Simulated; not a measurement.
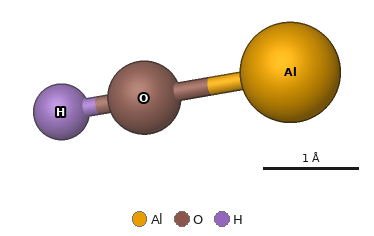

The input geometry (ball-and-stick view, seen at a tilt). Sticks mark near contacts. Bond lengths as drawn: Al–O 1.67 Å and H–O 0.95 Å.

## AlHO: single-point calculation

AlHO, computed with RKS PBE0-D4/def2-TZVPP.

The geometry comes from this level: PBE0-D4/def2-TZVP.

Input
```yaml
crystal:
  periodic: [false, false, false]
  atoms:
    - {symbol: Al, position_ang: [-1.270234, -1.130230, -0.634018]}
    - {symbol: O, position_ang: [-0.455746, -1.010530, -2.092069]}
    - {symbol: H, position_ang: [0.007434, -0.942198, -2.918764]}
basis:
  gaussian: {orbitals: def2-TZVPP}
hamiltonian: {xc: pbe0, dispersion: d4}
output: {orbitals: {seedname: orbitals}}
```

Command:
```bash
dft run in.yaml --threads 4 --pin off --events-out ev --progress --plain --max-ram 9574MiB
```

Log
```
Functional definition: PBE0
  name "PBE0"
  cite "Adamo & Barone, J. Chem. Phys. 110, 6158 (1999) doi:10.1063/1.478522"
  cite "Perdew, Burke & Ernzerhof, Phys. Rev. Lett. 77, 3865 (1996) doi:10.1103/PhysRevLett.77.3865"
  parent pbe
  parameter a = 0.25
  parameter kappa = 0.804
  parameter beta = 0.06672455060314922
  exchange = (1 - a)*pbe_x(kappa = kappa, mu = beta*pi^2/3) + a*exact_x
  correlation = pbe_c(beta = beta)
510 factors; their error is unknown
mean field evaluation 1: about -8650.8045 eV, gradient 6.1e1 eV
mean field evaluation 2: about -8607.4704 eV, gradient 1.5e2 eV
mean field evaluation 4: about -8656.9446 eV, gradient 3.0e0 eV
mean field evaluation 8: about -8656.9796 eV, gradient 9.9e-3 eV
mean field -8656.97963360 eV, -318.1381336232 hartree, gradient 9.8e-6 eV, S^2 0.000000; 0 other end points of the search recorded, 0 dependent functions left out
reference -8656.97965484 eV, -318.1381344038 hartree; 11, 11 occupied and 76, 76 virtual orbitals, 510 factors
Total energy: -8657.00788041 eV, -318.1391716744 hartree
```

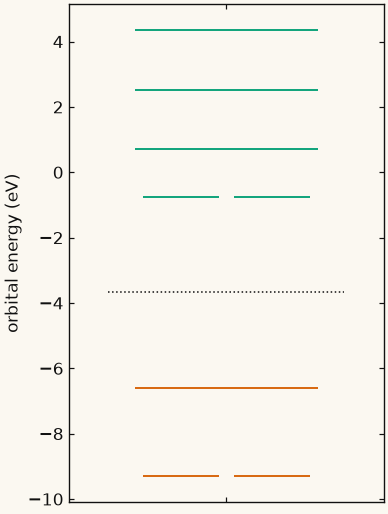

Orbital energies near the frontier; the dotted line parts filled from empty levels, and levels within 0.02 eV of each other stand side by side. Highest filled −6.59 eV, lowest empty −0.75 eV, 5.84 eV apart.

Summary

| quantity | value |
| --- | --- |
| outcome | converged |
| total energy | −8657.0079 eV |
| mean-field energy | −8656.9797 eV |
| dispersion energy | −0.0282 eV |
| SCF solution under orbital rotations | stable |
| HOMO | −6.59 eV |
| LUMO | −0.75 eV |
| hardware | 4 threads of Arm Neoverse V2, 23 GiB of memory available, shared host |
| peak memory | 0.44 GiB |
